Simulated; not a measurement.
# How much light AgI reflects

AgI (space group P6₃mc, No. 186), with a = 4.590 Å and c = 7.520 Å. The run used LDA, for independent particles, on a mesh of 9 × 9 × 5 k-points with the bands interpolated in between, with Gaussian lines of 0.17 eV full width. The curve follows from the dielectric function for the field across the optic axis.

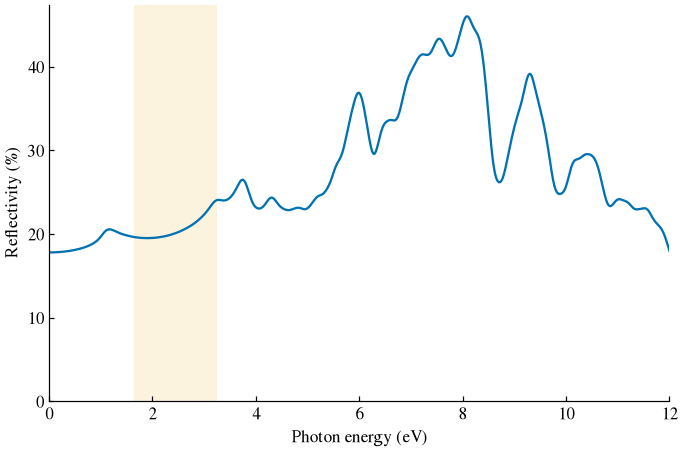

At normal incidence a surface in air reflects 17.8 % of light far below the gap, as long as the ions hold still. Visible light is shaded.

Excitons are missing, so measured absorption is stronger near its onset. Local fields are left out too. LDA as a rule gives too small a gap, while the missing spin–orbit coupling, sizeable for I, as a rule widens it.

Unless a measurement is named, the values are calculated.

Run time: 67 s on 4 threads of Arm Neoverse V2, shared host (SCF, optical response and bands, LDA, AgI, 4 atoms, k-mesh 6×6×3, cutoff 420 eV, dense mesh 9×9×5).
